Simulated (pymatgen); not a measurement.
# Reading strain from powder lines: MgZn₂

MgZn₂, monoclinic, space group C2/c (No. 15); a = 8.816 Å, b = 4.810 Å, c = 5.805 Å and β = 123.9° (computed by DFT). Kinematic patterns for Mo Kα radiation (0.7107 Å), computed for this cell and for copies with all axes scaled by +0.5 % and +1.0 %.

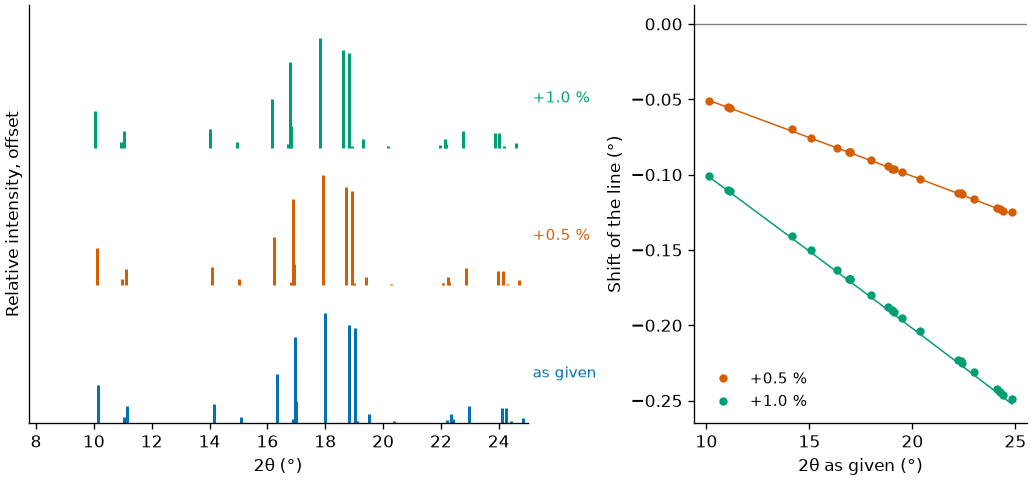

When every axis grows by 1.0 %, (110) at 10.14° moves by −0.10° and (512̄) at 24.83° by −0.25°. Differentiating Bragg's law gives Δ(2θ) = −2 tan θ · Δd/d (the curves on the right), so the same strain shifts lines at high angles most. That's why lattice constants are best taken from them. The run says nothing on whether this crystal structure is the stable one.

Wall times of the underlying runs (pymatgen, X-ray powder pattern, MgZn2): 3 runs, 1.4 to 1.5 s each, on 1 thread of Arm Neoverse V1, shared host.
